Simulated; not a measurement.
# C₂H₄BS (charge −1): single-point calculation

C₂H₄BS, charge −1, computed with RHF-CCSD(T), frozen core/def2-TZVPPD.

The geometry comes from this level: PBE0-D4/def2-TZVPD.

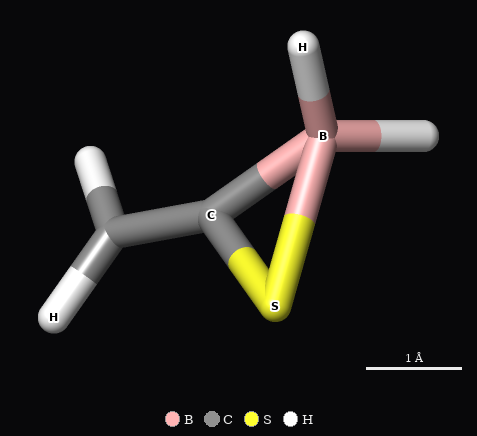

*The structure (stick view, seen at a tilt).*

### Input file
```yaml
crystal:
  periodic: [false, false, false]
  atoms:
    - {symbol: B, position_ang: [0.432015, 1.256042, 0.048020]}
    - {symbol: C, position_ang: [0.073432, -0.235960, -0.094051]}
    - {symbol: C, position_ang: [-0.736828, -1.273034, 0.114893]}
    - {symbol: S, position_ang: [1.619211, -0.066508, -0.903637]}
    - {symbol: H, position_ang: [-0.093942, 2.069422, -0.682136]}
    - {symbol: H, position_ang: [0.882686, 1.665573, 1.097092]}
    - {symbol: H, position_ang: [-1.670354, -1.139079, 0.657876]}
    - {symbol: H, position_ang: [-0.506218, -2.276459, -0.238057]}
basis:
  gaussian: {orbitals: "def2-TZVPPD.json"}
total_charge: -1
correlation: {method: ccsd_t}
```

Run on 2 threads of Arm Neoverse V2, 95 GiB of memory available, shared host.

Launch command:
```bash
dft run in.yaml --threads 2 --pin off --events-out ev --progress --plain --max-ram 4352MiB
```

### Log
```
Functional definition: HF
  name "HF"
  cite "Fock, Z. Phys. 61, 126 (1930) doi:10.1007/BF01340294"
  parent pbe
  exchange = exact_x
  correlation = 0
1336 factors; integrals over basis functions are off by at most 7.6e-4 eV
mean field evaluation 1: about -13612.4494 eV, gradient 2.2e1 eV
mean field evaluation 2: about -13612.5850 eV, gradient 2.2e1 eV
mean field evaluation 4: about -13614.3425 eV, gradient 4.0e0 eV
mean field evaluation 8: about -13614.4001 eV, gradient 3.3e-1 eV
mean field evaluation 16: about -13612.4505 eV, gradient 2.2e1 eV
mean field -13614.40113057 eV, -500.3200133760 hartree, gradient 4.5e-6 eV, S^2 0.000000; 0 other end points of the search recorded, 0 dependent functions left out
8 core orbitals not correlated: weight in the atoms' cores, before any rotation towards them, 1.000 or more for the frozen orbitals, at most 0.000 for the correlated occupied ones
reference -13614.40113057 eV, -500.3200133760 hartree; 11, 11 occupied and 211, 211 virtual orbitals, 1336 factors
second order -17.13434052 eV of doubles, -0.00000000 eV of singles
cycle   1  -17.43523971 eV  change   -3.0e-1 eV  update   1.1e-1
cycle   2  -17.92080345 eV  change   -4.9e-1 eV  update   3.2e-2
cycle   3  -18.03260601 eV  change   -1.1e-1 eV  update   1.7e-2
cycle   4  -18.02472736 eV  change    7.9e-3 eV  update   4.8e-3
cycle   5  -18.02357244 eV  change    1.2e-3 eV  update   2.4e-3
cycle   6  -18.02381199 eV  change   -2.4e-4 eV  update   7.0e-4
cycle   7  -18.02349752 eV  change    3.1e-4 eV  update   2.7e-4
cycle   8  -18.02347125 eV  change    2.6e-5 eV  update   9.6e-5
cycle   9  -18.02349238 eV  change   -2.1e-5 eV  update   4.3e-5
cycle  10  -18.02348417 eV  change    8.2e-6 eV  update   1.9e-5
```

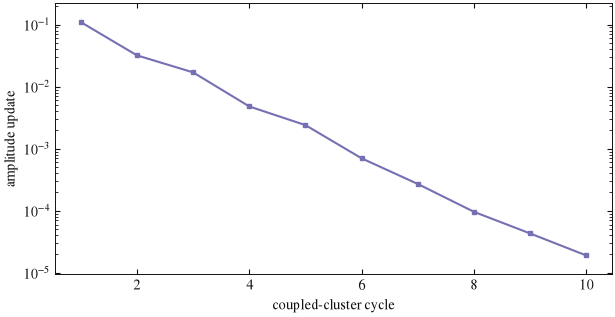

*Convergence of the coupled-cluster equations: amplitude update against the coupled-cluster cycle.*

The residual falls at every step.

```
perturbative correction -0.95761222 eV, -0.0351915999 hartree
Total energy: -13633.38222695 eV, -501.0175558022 hartree
```

### Summary

- outcome: converged
- total energy: −13633.3822 eV
- mean-field energy: −13614.4011 eV
- CCSD correlation: −18.0235 eV
- (T) correction: −0.9576 eV
- T1 diagnostic: 0.014
- SCF solution under orbital rotations: stable
- wall time: 1.9 min (CPU time 3.7 min)
- peak memory: 3.8 GiB
